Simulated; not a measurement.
# AlAs+ (quartet): correlated methods under varied settings at distance Al1–As2 = 5.712 Å

What do other methods and options give for AlAs+ (quartet) at this geometry, and how long do they take?

The runs use an electronic-structure code, Gaussian basis; the settings change from run to run.

16 further runs of the same task are left out: 2 for a known fault of the program, 13 that didn't finish, 1 set aside as unsound or not needed.

## Step 1: The system

The geometry derives from a PBE0/def2-TZVP stationary point (not a proven minimum). One bond is set to the value named and the two fragments are kept rigid. No spin-orbit coupling is included. The filled d shell of As may be among the frozen orbitals whatever the setting's name suggests; the logs give the count.

2 atoms, charge 1, spin multiplicity 4.

Atoms are counted from 1 here; the program's logs count them from 0.

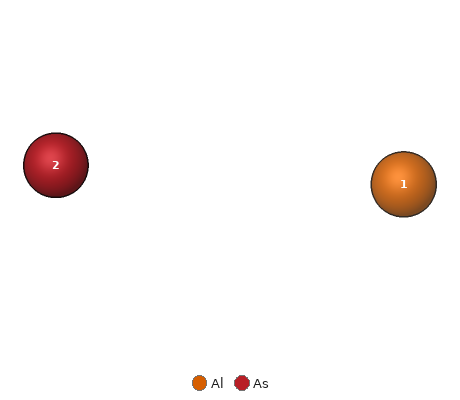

The geometry (aluminium orange, arsenic red); atoms are numbered from 1 in the order of the file.

## Step 2: MP2 on ROHF/cc-pVDZ

Input file in.yaml:

```yaml
crystal:
  periodic: [false, false, false]
  atoms:
    - {symbol: Al, position_ang: [0.000000, 0.000000, 0.000000]}
    - {symbol: As, position_ang: [0.000000, 0.000000, 5.712000]}
basis:
  gaussian: {orbitals: cc-pVDZ}
total_charge: 1
magnetization: {spin_polarized: false, initial_magnetization: 3}
correlation: {method: mp2, electrons: outside_noble_gas}
scf: {lower_state_search: light}
```

Started as:

```console
> dft run in.yaml --threads 1 --pin off --events-out ev --progress --plain --max-ram 2393MiB
```

Standard output:

```text
Functional definition: HF
  name "HF"
  cite "Fock, Z. Phys. 61, 126 (1930) doi:10.1007/BF01340294"
  parent pbe
  exchange = exact_x
  correlation = 0
511 factors; integrals over basis functions are off by at most 2.5e-4 eV
mean field evaluation 1: about -67370.7196 eV, gradient 6.7e0 eV
mean field evaluation 2: about -67370.7211 eV, gradient 6.6e0 eV
mean field evaluation 4: about -67370.8758 eV, gradient 9.1e-1 eV
mean field evaluation 8: about -67370.9106 eV, gradient 9.4e-4 eV
mean field -67370.91046928 eV, -2475.8352941027 hartree, gradient 2.6e-6 eV, S^2 3.750000; 0 other end points of the search recorded, 0 dependent functions left out
mean field evaluation 16: about -67370.5918 eV, gradient 6.3e0 eV
19 core orbitals not correlated: weight in the atoms' cores, before any rotation towards them, 1.000 or more for the frozen orbitals, at most 0.000 for the correlated occupied ones
reference -67370.91046928 eV, -2475.8352941027 hartree; 5, 2 occupied and 21, 24 virtual orbitals, 511 factors
second order -2.17703961 eV of doubles, -0.00062293 eV of singles
Total energy: -67373.08813181 eV, -2475.9153217248 hartree
```

It took 0.69 s on 1 thread of Arm Neoverse V2, shared host.

## Step 3: NEVPT2(3,4)/cc-pVDZ

in.yaml, as its differences from that of step 2:

```diff
@@ -9,3 +9,2 @@
 magnetization: {spin_polarized: false, initial_magnetization: 3}
-correlation: {method: mp2, electrons: outside_noble_gas}
-scf: {lower_state_search: light}
+correlation: {method: sc_nevpt2, electrons: valence, active_space: {window: {electrons: 3, orbitals: 4}}}
```

Same command.

Standard output:

```text
Functional definition: HF
  name "HF"
  cite "Fock, Z. Phys. 61, 126 (1930) doi:10.1007/BF01340294"
  parent pbe
  exchange = exact_x
  correlation = 0
511 factors; integrals over basis functions are off by at most 2.5e-4 eV
mean field evaluation 1: about -67370.7196 eV, gradient 6.7e0 eV
mean field evaluation 2: about -67370.7211 eV, gradient 6.6e0 eV
mean field evaluation 4: about -67370.8758 eV, gradient 9.1e-1 eV
mean field evaluation 8: about -67370.9106 eV, gradient 9.4e-4 eV
mean field -67370.91046928 eV, -2475.8352941027 hartree, gradient 2.6e-6 eV, S^2 3.750000; 0 other end points of the search recorded, 0 dependent functions left out
reference -67370.91046928 eV, -2475.8352941027 hartree; 24, 21 occupied and 21, 24 virtual orbitals, 511 factors
state -67370.91046928 eV, -2475.8352941027 hartree
state -67370.91046928 eV, -2475.8352941027 hartree; corrected -67373.51947163 eV, -2475.9311731706 hartree
WARN: 1 active orbitals are nearly empty or full. The corrections depend on them more than the energy does, and are more stable in an active space without them
Total energy: -67373.51947163 eV, -2475.9311731706 hartree
```

It took 1 s on 1 thread of Arm Neoverse V2, shared host.

From the report: 2 determinants; active occupations 1.00, 1.00, 1.00, 0.00. The report marks this result as in doubt.

## Step 4: BCCD/6-31G

Input file in.yaml:

```yaml
crystal:
  periodic: [false, false, false]
  atoms:
    - {symbol: Al, position_ang: [0.000000, 0.000000, 0.000000]}
    - {symbol: As, position_ang: [0.000000, 0.000000, 5.712000]}
basis:
  gaussian: {orbitals: 6-31G}
total_charge: 1
magnetization: {spin_polarized: true, initial_magnetization: 3}
hamiltonian: {xc: {name: PBE}}
correlation: {method: bccd, electrons: all, diis_vectors: 1}
```

Same command.

Standard output:

```text
Functional definition: PBE
  name "PBE"
  cite "Perdew, Burke & Ernzerhof, Phys. Rev. Lett. 77, 3865 (1996) doi:10.1103/PhysRevLett.77.3865"
  parent pbe
  parameter kappa = 0.804
  parameter beta = 0.06672455060314922
  exchange = pbe_x(kappa = kappa, mu = beta*pi^2/3)
  correlation = pbe_c(beta = beta)
388 factors; integrals over basis functions are off by at most 6.0e-4 eV
mean field evaluation 1: about -67404.3025 eV, gradient 1.0e1 eV
mean field evaluation 2: about -67404.3018 eV, gradient 1.0e1 eV
mean field evaluation 4: about -67405.0808 eV, gradient 4.5e0 eV
mean field evaluation 8: about -67404.5566 eV, gradient 6.7e0 eV
mean field evaluation 16: about -67405.4495 eV, gradient 3.0e-5 eV
mean field evaluation 32: about -67401.7641 eV, gradient 8.9e0 eV
mean field evaluation 64: about -67405.4488 eV, gradient 4.8e-2 eV
mean field evaluation 96: about -67349.2193 eV, gradient 2.3e1 eV
mean field -67405.44945846 eV, -2477.1045785439 hartree, gradient 8.9e-7 eV, S^2 3.750197; 6 other end points of the search recorded, 0 dependent functions left out
reference -67361.46642912 eV, -2475.4882320282 hartree; 24, 21 occupied and 18, 21 virtual orbitals, 388 factors
second order -6.67373325 eV of doubles, -0.49170446 eV of singles
cycle   1  -6.87266552 eV  change    2.9e-1 eV  update   9.0e-2
cycle   2  -7.20808598 eV  change   -3.4e-1 eV  update   4.4e-2
cycle   3  -7.18474039 eV  change    2.3e-2 eV  update   1.8e-2
cycle   4  -7.21583904 eV  change   -3.1e-2 eV  update   1.0e-2
cycle   5  -7.21477479 eV  change    1.1e-3 eV  update   5.3e-3
cycle   6  -7.21898266 eV  change   -4.2e-3 eV  update   3.2e-3
cycle   7  -7.21822647 eV  change    7.6e-4 eV  update   1.7e-3
cycle   8  -7.21870877 eV  change   -4.8e-4 eV  update   1.0e-3
cycle   9  -7.21856748 eV  change    1.4e-4 eV  update   5.8e-4
cycle  10  -7.21859221 eV  change   -2.5e-5 eV  update   3.5e-4
cycle  11  -7.21854223 eV  change    5.0e-5 eV  update   2.0e-4
cycle  12  -7.21854033 eV  change    1.9e-6 eV  update   1.2e-4
cycle  13  -7.21852793 eV  change    1.2e-5 eV  update   6.7e-5
cycle  14  -7.21852274 eV  change    5.2e-6 eV  update   4.1e-5
Total energy: -67368.68495185 eV, -2475.7535078458 hartree
```

Wall time 6.5 s (1 thread of Arm Neoverse V2, shared host).

From the report: ⟨S²⟩ of the determinant 3.750 (pure quartet: 3.75); correlation -7.2185 eV; largest double amplitude 0.12.

## Step 5: BCCD on UHF/cc-pVDZ

Input file in.yaml:

```yaml
crystal:
  periodic: [false, false, false]
  atoms:
    - {symbol: Al, position_ang: [0.000000, 0.000000, 0.000000]}
    - {symbol: As, position_ang: [0.000000, 0.000000, 5.712000]}
basis:
  gaussian: {orbitals: cc-pVDZ, fitting: {mean_field: def2-universal-jkfit}}
total_charge: 1
magnetization: {spin_polarized: true, initial_magnetization: 3}
correlation: {method: bccd, electrons: outside_noble_gas, diis_vectors: 4}
output: {forces: true}
```

Launched as before.

Standard output:

```text
Functional definition: HF
  name "HF"
  cite "Fock, Z. Phys. 61, 126 (1930) doi:10.1007/BF01340294"
  parent pbe
  exchange = exact_x
  correlation = 0
394 factors; integrals over basis functions are off by at most 5.2e-2 eV
mean field evaluation 1: about -67370.5904 eV, gradient 6.3e0 eV
mean field evaluation 2: about -67370.9094 eV, gradient 1.6e0 eV
mean field evaluation 4: about -67370.9306 eV, gradient 9.5e-2 eV
mean field evaluation 8: about -67370.9097 eV, gradient 1.6e0 eV
mean field evaluation 16: about -67370.6607 eV, gradient 1.7e0 eV
mean field -67370.93079023 eV, -2475.8360408839 hartree, gradient 7.7e-7 eV, S^2 3.750737; 2 other end points of the search recorded, 0 dependent functions left out
19 core orbitals not correlated: weight in the atoms' cores, before any rotation towards them, 1.000 or more for the frozen orbitals, at most 0.000 for the correlated occupied ones
reference -67370.93079023 eV, -2475.8360408839 hartree; 5, 2 occupied and 21, 24 virtual orbitals, 394 factors
second order -2.17172188 eV of doubles, -0.00000000 eV of singles
cycle   1  -2.70574489 eV  change   -5.3e-1 eV  update   6.8e-2
cycle   2  -2.93000985 eV  change   -2.2e-1 eV  update   2.7e-2
cycle   3  -2.93949657 eV  change   -9.5e-3 eV  update   5.7e-3
cycle   4  -2.94104580 eV  change   -1.5e-3 eV  update   6.7e-4
cycle   5  -2.94062202 eV  change    4.2e-4 eV  update   1.8e-4
cycle   6  -2.94046363 eV  change    1.6e-4 eV  update   7.6e-5
cycle   7  -2.94042962 eV  change    3.4e-5 eV  update   3.8e-5
cycle   8  -2.94044588 eV  change   -1.6e-5 eV  update   1.5e-5
cycle   9  -2.94045947 eV  change   -1.4e-5 eV  update   6.2e-6
cycle  10  -2.94046090 eV  change   -1.4e-6 eV  update   1.5e-6
cycle  11  -2.94046133 eV  change   -4.3e-7 eV  update   8.5e-7
cycle  12  -2.94046133 eV  change   -2.2e-9 eV  update   4.8e-7
the calculation of the forces begins
Total energy: -67373.87125156 eV, -2475.9441008446 hartree
Atom 0 at     0.000000     0.000000     0.000000 Å, force    -0.000000    -0.000000     0.026824 eV/Å
Atom 1 at     0.000000     0.000000     5.712000 Å, force     0.000000     0.000000    -0.026824 eV/Å
Dipole moment:    -0.000000     0.000000    -4.011479 e Å
```

Wall time 1.2 s (1 thread of Arm Neoverse V2, shared host).

From the report: ⟨S²⟩ of the determinant 3.751 (pure quartet: 3.75); correlation -2.9405 eV; largest double amplitude 0.11.

## Step 6: CCSDT on ROHF/cc-pVDZ

Input file in.yaml:

```yaml
crystal:
  periodic: [false, false, false]
  atoms:
    - {symbol: Al, position_ang: [0.000000, 0.000000, 0.000000]}
    - {symbol: As, position_ang: [0.000000, 0.000000, 5.712000]}
basis:
  gaussian: {orbitals: cc-pVDZ, point_charges: [{charge: 1.00, position_ang: [3.546, 0.118, 0.322]}]}
total_charge: 1
magnetization: {spin_polarized: false, initial_magnetization: 3}
correlation: {method: ccsdt, electrons: outside_noble_gas}
```

The command is unchanged.

Standard output:

```text
Functional definition: HF
  name "HF"
  cite "Fock, Z. Phys. 61, 126 (1930) doi:10.1007/BF01340294"
  parent pbe
  exchange = exact_x
  correlation = 0
805 factors; integrals over basis functions are off by at most 1.4e-7 eV
mean field evaluation 1: about -67366.9124 eV, gradient 6.7e0 eV
mean field evaluation 2: about -67366.9155 eV, gradient 6.7e0 eV
mean field evaluation 4: about -67366.9112 eV, gradient 5.6e0 eV
mean field evaluation 8: about -67366.9547 eV, gradient 4.9e0 eV
mean field evaluation 16: about -67366.9124 eV, gradient 6.7e0 eV
mean field evaluation 32: about -67364.6176 eV, gradient 1.0e1 eV
mean field evaluation 64: about -67365.3796 eV, gradient 6.8e-2 eV
mean field -67367.10563080 eV, -2475.6954688677 hartree, gradient 7.1e-6 eV, S^2 3.750000; 2 other end points of the search recorded, 0 dependent functions left out
mean field evaluation 96: about -67367.1021 eV, gradient 1.7e0 eV
determinant -67367.10563080 eV, -2475.6954688677 hartree, with singles and doubles -67370.03669098 eV, -2475.8031833424 hartree
determinant -67365.38812504 eV, -2475.6323516952 hartree, with singles and doubles -67368.40270194 eV, -2475.7431353529 hartree
19 core orbitals not correlated: weight in the atoms' cores, before any rotation towards them, 1.000 or more for the frozen orbitals, at most 0.000 for the correlated occupied ones
reference -67367.10563080 eV, -2475.6954688677 hartree; 5, 2 occupied and 21, 24 virtual orbitals, 805 factors
second order -2.16762220 eV of doubles, -0.00071146 eV of singles
cycle   1  -2.69671381 eV  change   -5.3e-1 eV  update   6.9e-2
cycle   2  -2.94542472 eV  change   -2.5e-1 eV  update   2.8e-2
cycle   3  -2.95753285 eV  change   -1.2e-2 eV  update   5.9e-3
cycle   4  -2.95764430 eV  change   -1.1e-4 eV  update   2.5e-3
cycle   5  -2.95683498 eV  change    8.1e-4 eV  update   1.5e-3
cycle   6  -2.95642065 eV  change    4.1e-4 eV  update   1.1e-3
cycle   7  -2.95647444 eV  change   -5.4e-5 eV  update   1.2e-3
cycle   8  -2.95670981 eV  change   -2.4e-4 eV  update   2.4e-3
cycle   9  -2.95683309 eV  change   -1.2e-4 eV  update   5.9e-4
cycle  10  -2.95682303 eV  change    1.0e-5 eV  update   2.7e-4
cycle  11  -2.95680336 eV  change    2.0e-5 eV  update   1.8e-4
cycle  12  -2.95679951 eV  change    3.8e-6 eV  update   1.7e-4
cycle  13  -2.95678767 eV  change    1.2e-5 eV  update   5.8e-5
cycle  14  -2.95678432 eV  change    3.4e-6 eV  update   3.5e-5
cycle  15  -2.95678452 eV  change   -2.0e-7 eV  update   4.5e-5
cycle  16  -2.95678471 eV  change   -1.9e-7 eV  update   3.8e-5
cycle  17  -2.95678567 eV  change   -9.6e-7 eV  update   1.5e-5
cycle  18  -2.95678613 eV  change   -4.6e-7 eV  update   1.0e-5
cycle  19  -2.95678624 eV  change   -1.1e-7 eV  update   3.6e-6
cycle  20  -2.95678645 eV  change   -2.1e-7 eV  update   1.0e-6
cycle  21  -2.95678649 eV  change   -3.6e-8 eV  update   4.7e-7
Total energy: -67370.06241729 eV, -2475.8041287670 hartree
```

Wall time 3.9 s (1 thread of Arm Neoverse V2, shared host).

From the report: correlation -2.9568 eV; T1 0.007; largest double amplitude 0.12.

(Part 1 of 2 ends here.)
